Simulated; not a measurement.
# H_S in MgS (F-43m): charge-transition levels and formation energies

Aim: at which Fermi levels does H_S in MgS (F-43m) change its charge? The model is a cell of 54 host atoms with 1 S taken out and 1 H put in.

Calculated with an electronic-structure code; place-levels on r2SCAN runs: charge-transition levels and formation energies with image-charge correction and potential alignment at the atomic sites; PAW set soft_1.

## (1) Starting point

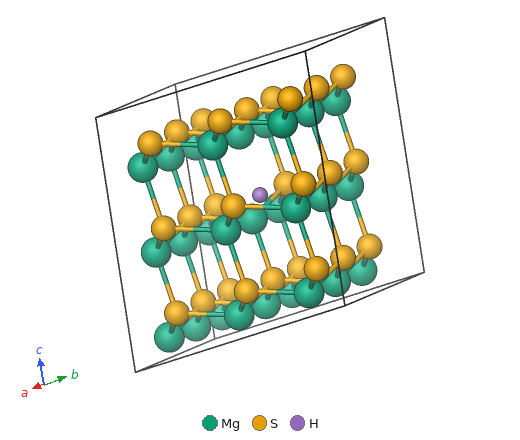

The starting structure, seen slightly off an axis (magnesium teal, sulfur orange, hydrogen purple).

The cell holds 54 atoms: 27 Mg, 26 S and 1 H. Cell: a = 12.014 Å, b = 12.014 Å, c = 12.014 Å, α = 60.0°, β = 60.0°, γ = 60.0°. It derives from MgS (space group F-43m). Nearest the centre at fractional (0.417, 0.417, 0.417): H28 at 0.00 Å, Mg29 at 2.45 Å, Mg45 at 2.45 Å, Mg33 at 2.45 Å, Mg27 at 2.45 Å, S16 at 4.00 Å, S24 at 4.00 Å, S12 at 4.00 Å.

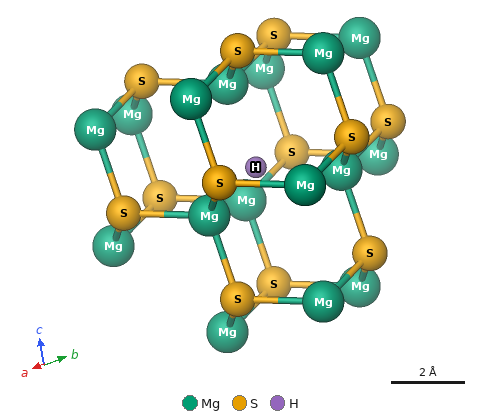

The atoms within 5 Å of the centre.

Structure file:

```xyz
54
Lattice="0.0000 8.4952 8.4952 8.4952 0.0000 8.4952 8.4952 8.4952 0.0000" Properties=species:S:1:pos:R:3 pbc="T T T"
Mg    0.0000    0.0000    0.0000
S     1.4159    1.4159    1.4159
Mg    2.8317    2.8317    0.0000
S     4.2476    4.2476    1.4159
Mg    5.6634    5.6634    0.0000
S     7.0793    7.0793    1.4159
Mg    2.8317    0.0000    2.8317
S     4.2476    1.4159    4.2476
Mg    5.6634    2.8317    2.8317
S     7.0793    4.2476    4.2476
Mg    8.4952    5.6634    2.8317
S     9.9110    7.0793    4.2476
Mg    5.6634    0.0000    5.6634
S     7.0793    1.4159    7.0793
Mg    8.4952    2.8317    5.6634
S     9.9110    4.2476    7.0793
Mg   11.3269    5.6634    5.6634
S    12.7427    7.0793    7.0793
Mg    0.0000    2.8317    2.8317
S     1.4159    4.2476    4.2476
Mg    2.8317    5.6634    2.8317
S     4.2476    7.0793    4.2476
Mg    5.6634    8.4952    2.8317
S     7.0793    9.9110    4.2476
Mg    2.8317    2.8317    5.6634
S     4.2476    4.2476    7.0793
Mg    5.6634    5.6634    5.6634
H     7.0793    7.0793    7.0793
Mg    8.4952    8.4952    5.6634
S     9.9110    9.9110    7.0793
Mg    5.6634    2.8317    8.4952
S     7.0793    4.2476    9.9110
Mg    8.4952    5.6634    8.4952
S     9.9110    7.0793    9.9110
Mg   11.3269    8.4952    8.4952
S    12.7427    9.9110    9.9110
Mg    0.0000    5.6634    5.6634
S     1.4159    7.0793    7.0793
Mg    2.8317    8.4952    5.6634
S     4.2476    9.9110    7.0793
Mg    5.6634   11.3269    5.6634
S     7.0793   12.7427    7.0793
Mg    2.8317    5.6634    8.4952
S     4.2476    7.0793    9.9110
Mg    5.6634    8.4952    8.4952
S     7.0793    9.9110    9.9110
Mg    8.4952   11.3269    8.4952
S     9.9110   12.7427    9.9110
Mg    5.6634    5.6634   11.3269
S     7.0793    7.0793   12.7427
Mg    8.4952    8.4952   11.3269
S     9.9110    9.9110   12.7427
Mg   11.3269   11.3269   11.3269
S    12.7427   12.7427   12.7427
```

Known beforehand: the electronic dielectric constant, 4.14, and the static one, 6.73, computed on the host (DFPT, PBEsol, on the r2SCAN cell), and a cell off the functional's own equilibrium shifts the ionic part.

The cell's shortest repeat is 12.0 Å.

## (2) Charge states

A transition level is the Fermi level at which two charge states cost the same, so each charge needs its own total energy, at its own relaxed structure.

Random displacements of about 0.05 Å break the site symmetry at the start, so that the relaxation can reach a distorted minimum if there is one. Forces are taken at one point at (¼, ¼, ¼). The cell holds 1 electron more than the neutral one, with a uniform background that keeps it neutral on the whole.

The sampling was tested on the host first: at the k-points planned (1x1x1 shifted 0.25 0.25 0.25) its energy lies 0.020 eV an atom from the dense-mesh value, under the bound of 0.02 eV set for this test; that bounds the host's error, not the defect's.

One state's input; the others differ in charge, spin, start and seed, and in occupations where the table says so.

Contents of qm1.relax/input.yaml:

```yaml
crystal:
  lattice:
    - [0.0, 2.83172021, 2.83172021]
    - [2.83172021, 0.0, 2.83172021]
    - [2.83172021, 2.83172021, 0.0]
  atoms:
    - { symbol: Mg, position: [0.0, 0.0, 0.0] }
    - { symbol: S, position: [0.25, 0.25, 0.25] }
  supercell: [3, 3, 3]
  defects: [{ substitution: { at: 27, symbol: H } }]
total_charge: -1
basis:
  ecutwfc: 500
  xc_grid: 2
hamiltonian:
  xc: r2scan
  pseudopotentials: { kind: paw, paw: { folder: soft_1 } }
kpoints:
  mp_grid: { grid: [1, 1, 1], shift: [0.25, 0.25, 0.25] }
scf:
  occupations: { method: fixed }
  max_iter: 60
output:
  forces: true
  charged_corrections: { epsilon: 4.14, static_epsilon: 6.73 }
relax:
  f_tol: 0.02
  max_steps: 80
  random_displacement: { amplitude: 0.05, seed: 2352 }
checkpoint:
  write: "../qm1.relax.run"
  compress: false
  write_wavefunctions: true
  write_every: 100000
```

Launch:

```sh
dft run input.yaml --threads 4 --pin off --max-ram 15073MiB --backend cpu --events-out ev --progress --plain --runs-dir out
```

Defect states can disperse in a cell of this size, so the energy is taken again at a 2×2×2 shifted mesh, on the relaxed structure.

The run of this state that the levels use, under r2SCAN:

Contents of qm1.point/input.yaml:

```yaml
crystal:
  checkpoint: "../qm1.relax.run"
  host: checkpoint
total_charge: -1
basis:
  ecutwfc: 500
  xc_grid: 2
hamiltonian:
  xc: r2scan
  pseudopotentials: { kind: paw, paw: { folder: soft_1 } }
kpoints:
  mp_grid: { grid: [2, 2, 2], shift: [0.5, 0.5, 0.5] }
scf:
  occupations: { method: fermi_dirac, width: 0.01 }
  max_iter: 60
output:
  forces: true
  eigenvalues: true
  charged_corrections:
    epsilon: 4.14
    static_epsilon: 6.73
    defect_position: [0.416667, 0.416667, 0.416667]
  eigenstates: { localisation: true }
  populations: true
  band_densities: [{ bands: [v1, v1] }, { bands: [c1, c1] }]
  write_density: true
  write_potential: true
  volumetric_format: npy
  elf: true
checkpoint:
  read: "../qm1.relax.run"
  write: "../qm1.point.run"
  compress: false
  write_wavefunctions: false
  write_every: 100000
```

Relaxations under r2SCAN at one point at (¼, ¼, ¼); times on 4 threads of Arm Neoverse V2, shared host:

| charge | moment (μB) | occupations | outcome | steps | largest displacement against the far atoms (Å) | time |
| --- | --- | --- | --- | --- | --- | --- |
| −1 | 0 | fixed | converged | 21 | 2.53 | 7 min |
| 0 | 1 | fixed | converged | 12 | 1.12 | 11 min |
| +1 | 0 | fixed | converged | 4 | 0.05 | 89 s |
| +2 | 1 | fixed | converged | 14 | 0.48 | 17 min |

Single points under r2SCAN at a 2×2×2 shifted mesh; times on 4 threads of Arm Neoverse V2, shared host:

| charge | moment (μB) | occupations | outcome | time |
| --- | --- | --- | --- | --- |
| −1 | 0 | fermi-dirac | converged | 2.2 min |
| 0 | 1 | fermi-dirac | converged | 5.6 min |
| +1 | 0 | fermi-dirac | converged | 2.3 min |
| +2 | 1 | fermi-dirac | converged | 5.9 min |

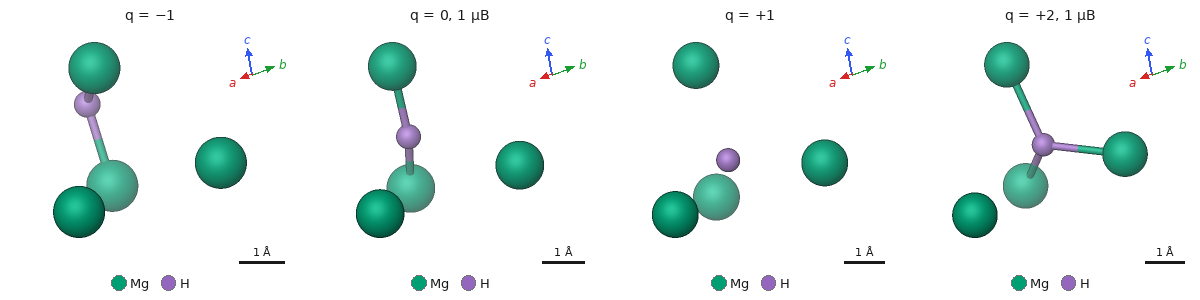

The structures near the centre after relaxation with r2SCAN, by charge. Bonds to atoms that aren't drawn are left out.

Distances (Å) from H28 to the nearest atoms after relaxation with r2SCAN:

| charge | moment (μB) | 1. | 2. | 3. | 4. | 5. | 6. |
| --- | --- | --- | --- | --- | --- | --- | --- |
| −1 | 0 | Mg 1.93 | Mg 1.95 | Mg 2.39 | Mg 2.50 | S 2.94 | S 2.95 |
| 0 | 1 | Mg 1.87 | Mg 1.89 | Mg 3.22 | Mg 3.22 | S 3.34 | S 3.34 |
| +1 | 0 | Mg 2.49 | Mg 2.50 | Mg 2.50 | Mg 2.50 | S 3.97 | S 3.97 |
| +2 | 1 | Mg 2.26 | Mg 2.26 | Mg 2.28 | Mg 3.33 | S 3.65 | S 3.66 |

## (3) place-levels, r2SCAN

A charged cell interacts with its images and the background, and its potential has another zero than the host's. place-levels removes the first by a point-charge model, screened by the static dielectric constant since the ions have relaxed around the charge, and the second by comparing potentials at atoms far from the defect.

The host is a run of the defect-free crystal in the same cutoffs, grids and k-points, so that basis and sampling errors cancel in part in the differences. The host is run in a cell of 2 atoms on a matching mesh. Its band edges are searched through the zone by a band path, so the gap is smaller than, or equal to, that on the mesh. Chemical potentials are energies per atom of S (S12 rings, Pnnm, not the stable S8 form) and H (H2 molecule), run with the same functional and cutoff.

Contents of levels.point.yaml:

```yaml
host:
  run: host.point.run
states: [qm1.point.run, q0_M1.point.run, qp1.point.run, qp2_M1.point.run]
geometry_from:
  qm1.point.run: qm1.relax.run
  q0_M1.point.run: q0_M1.relax.run
  qp1.point.run: qp1.relax.run
  qp2_M1.point.run: qp2_M1.relax.run
  host.point.run: host.relax.run
chemical_potentials:
  S:
    energy: -905.804739
    dataset: "<sha256 of the dataset>"
  H:
    energy: -15.945394
    dataset: "<sha256 of the dataset>"
epsilon: 4.14
static_epsilon: 6.73
vertical:
  - { from: qm1.point.run, to: qm1.point_neutral.run }
  - { from: qp1.point.run, to: qp1.point_neutral.run }
  - { from: qp2_M1.point.run, to: qp2_M1.point_neutral.run }
```

Launch:

```sh
dft place-levels levels.point.yaml -- --threads 4 --pin off --max-ram 15073MiB
```

Numbers of over 12 decimals in the logs are rounded to 6 here.

What it wrote:

```text
[... repeated set-up lines and file paths are left out, and long positions are rounded to six places ...]
(+2/+1) 0.000 eV above the valence edge (-0.546 eV without the band-filling correction), 4.143 eV under the conduction edge
(+1/0) 3.162 eV above the valence edge, 0.981 eV under the conduction edge
(0/-1) 3.188 eV above the valence edge, 0.955 eV under the conduction edge
formation energy of charge +2: +1.774 eV with the Fermi level at the valence edge
formation energy of charge +1: +1.774 eV with the Fermi level at the valence edge
formation energy of charge 0: +4.936 eV with the Fermi level at the valence edge
formation energy of charge -1: +8.124 eV with the Fermi level at the valence edge
vertical -1 to 0: no energy, since no alignment is typed
  the change from vertical[0].from (qm1.point.run) to vertical[0].to (qm1.point_neutral.run): by its potential at epsilon 4.14 it stands at 0.416 0.417 0.417, with an rms radius of about 1.3 Å (0.7 0.7 0.7 Å across the planes of the cell's vectors); [...]
vertical +1 to 0: no energy, since no alignment is typed
  the change from vertical[1].from (qp1.point.run) to vertical[1].to (qp1.point_neutral.run): by its potential at epsilon 4.14 it stands at 0.416 0.417 0.417, with an rms radius of about 3.2 Å (1.9 1.9 1.9 Å across the planes of the cell's vectors); [...]
vertical +2 to 0: no energy, since no alignment is typed
  the change from vertical[2].from (qp2_M1.point.run) to vertical[2].to (qp2_M1.point_neutral.run): by its potential at epsilon 4.14 it stands at 0.544 0.369 0.369, with an rms radius of about 4.6 Å (2.8 2.6 2.6 Å across the planes of the cell's vectors); [...]
  edges by r2scan, gap 4.143 eV; the host is sampled to repeats of 24.03 Å
  the defect's cells are sampled to repeats of 24.03 Å, like sampling
  charge +2: -75672.1310 eV with its correction of +0.566 eV, at epsilon 6.73, aligned at sites: -0.2942 eV, mean over 19 atomic sites at or beyond 6.01 Å from the defect at [0.4167, 0.4167, 0.4167], with +0.000000 for the charge's moments and without [...]
  states[3] (qp2_M1.point.run): levels filled in part (TS 0.004 eV): its energy is of no whole electron's
  charge +1: -75669.8655 eV with its correction of +0.127 eV, at epsilon 6.73, aligned at sites: -0.1619 eV, mean over 19 atomic sites at or beyond 6.01 Å from the defect at [0.4167, 0.4167, 0.4167], with +0.000000 for the charge's moments and without [...]
  charge 0: +0.000 eV for its dipole among its images, +0.000 omitted
  charge -1: -75657.8932 eV with its correction of +0.389 eV, at epsilon 6.73, aligned at sites: -0.1003 eV, mean over 19 atomic sites at or beyond 6.01 Å from the defect at [0.4167, 0.4167, 0.4167], with +0.000000 for the charge's moments and without [...]
  of states[3] (qp2_M1.point.run): it parts from the run at its places by a charge that spreads by about 2.8 Å along one vector (1.7 Å or more is wide), by its potential at epsilon 4.14, taken for that of held ions (one typed too small widens it), where the [...]
  of states[2] (qp1.point.run): it parts from the run at its places by a charge that spreads by about 1.9 Å along one vector (1.7 Å or more is wide), by its potential at epsilon 4.14, taken for that of held ions (one typed too small widens it), where the cell [...]
  of states[1] (q0_M1.point.run): stability_check_not_made
  of vertical[0].to (qm1.point_neutral.run): stability_check_not_made
  of vertical[1].from (qp1.point.run): it parts from the run at its places by a charge that spreads by about 1.9 Å along one vector (1.7 Å or more is wide), by its potential at epsilon 4.14, taken for that of held ions (one typed too small widens it), where [...]
  of vertical[1].to (qp1.point_neutral.run): stability_check_not_made
  vertical[2].from (qp2_M1.point.run): levels filled in part (TS 0.004 eV): its energy is of no whole electron's
  of vertical[2].from (qp2_M1.point.run): stability_check_not_made; [...]
  of vertical[2].to (qp2_M1.point_neutral.run): stability_check_not_made
```

Run time: 0.35 s. Hardware: 4 threads of Arm Neoverse V2, shared host.

Under r2SCAN the gap is 4.14 eV, (+2/+1) 0.00 (with band filling), (+1/0) 3.16, (0/−1) 3.19 eV.

Levels between the charges placed, in eV above the valence top:

|  | gap (eV) | (+2/+1) | (+1/0) | (0/−1) |
| --- | --- | --- | --- | --- |
| r2SCAN | 4.14 | 0.00 | 3.16 | 3.19 |

Corrections by state:

| charge | moment (μB) | image terms and alignment (eV) | band filling (eV) | ε used | over the lowest of its charge, as the program ranks them, band filling apart (eV) |
| --- | --- | --- | --- | --- | --- |
| +2 | 1.0 | 0.566 | -0.546 | 6.73 | 0.000 |
| +1 | 0.0 | 0.127 | - | 6.73 | 0.000 |
| 0 | 1.0 | 0.000 | - | - | 0.000 |
| −1 | 0.0 | 0.389 | - | 6.73 | 0.000 |

The charged structures listed were also run neutral, and place-levels reads from each pair, by the potential or the spins, how wide the charge is by which they differ; that can be the carrier of either run.

| charge | rms radius (Å) | spread where it is widest against the cell (Å) | wide from (Å) | reading |
| --- | --- | --- | --- | --- |
| +2 | 4.6 | 2.78 | 1.70 | wide |
| +1 | 3.2 | 1.87 | 1.70 | wide |
| −1 | 1.3 | 0.75 | 1.70 | narrow |

The neutral runs of these pairs need not share the spin of the lowest neutral state, and very wide values only mean spread over the cell.

From the program's caveats on the states, each cut to its opening words:

- charge +2 (1 μB): it parts from the run at its places by a charge that spreads by about 2.8 Å along one vector (1.7 Å or more is wide), by its potential at epsilon 4.14, taken [...]
- charge +2 (1 μB): a band-filling correction moves a carrier to the host's band edge, which changes its energy by -0.546 eV
- charge +2 (1 μB), 0 (1 μB): flagged: stability check not made
- charge +1: it parts from the run at its places by a charge that spreads by about 1.9 Å along one vector (1.7 Å or more is wide), by its potential at epsilon 4.14, taken [...]
- charge +1: its alignment with the host at atomic sites is doubtful: the mean over the far sites moves by -0.1481 eV from their farther parts to their nearer, more than [...]

Chemical potentials of the elements' reference phases, run alike. Formation energies (elemental references), with the Fermi level at the valence top and at the conduction bottom (gap 4.14 eV):

| charge | at valence top (eV) | at conduction bottom (eV) | correction included (eV) |
| --- | --- | --- | --- |
| +2 | 1.77 | 10.06 | 0.02 |
| +1 | 1.77 | 5.92 | 0.13 |
| 0 | 4.94 | 4.94 | 0.00 |
| −1 | 8.12 | 3.98 | 0.39 |

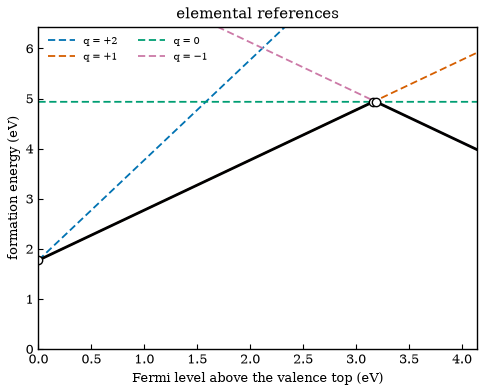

Formation energy against Fermi level; the thick line follows the lowest charge state and circles mark the transition levels.

(Part 1 of 2 ends here.)

[Logs are printed without paths, hosts, clocks, repeated set-up lines and the standing remarks that a program may print on its own settings, such as how far it seeks lower states.]

[Hosts, paths, dates, database ids (printed as entryN), source tags and the programs' standing remarks are cut or masked in the printed files.]

[Where a table of states has a column of steps, it counts the stored structures, which are thinned; the runs took as many ionic steps or more.]

[A defect's name tells the site on which it was built; relaxed atoms can leave that site.]

[For some hosts the program warned that the k-mesh of the response run may be too coarse for force constants and the static dielectric constant; such warnings are not shown here.]
